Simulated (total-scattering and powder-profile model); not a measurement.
# A simulated diffractometer scan of ZnCr₂S₄

Kalininite (ZnCr₂S₄) (space group Fd3̄m, No. 227), with a = 9.986 Å. The scan is simulated, not measured: kinematic lines for Cu Kα₁ and Kα₂ radiation, an instrument's peak width, crystallites of 60 nm, a background and counting noise; each point is the mean of eight steps.

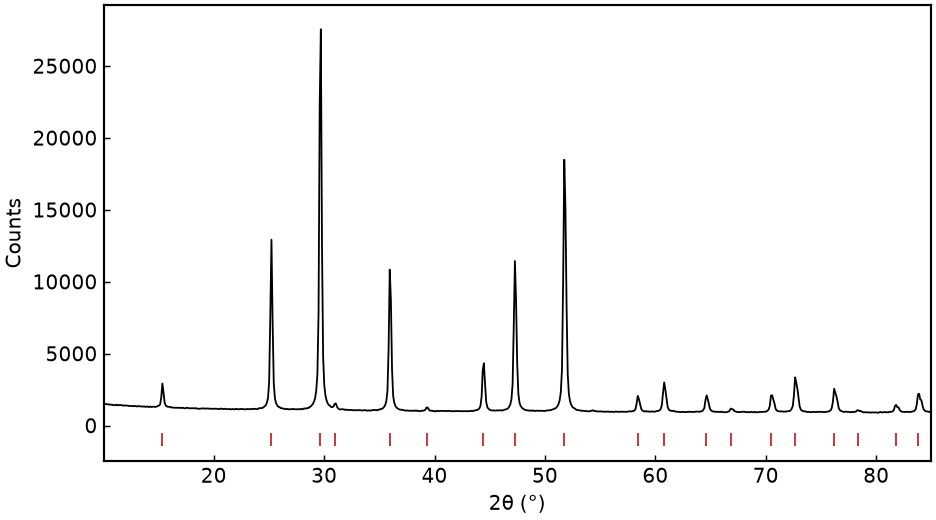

The ticks mark the lines that reach 0.4 % of the strongest; all 15 that reach 3 % of the strongest form maxima of their own. The highest peak, at 29.66°, is (311) with d = 3.011 Å. Kα₂ sets a second peak of half the height beside each line, 0.26° higher for (751) at 83.8°, where a line is 0.23° wide.
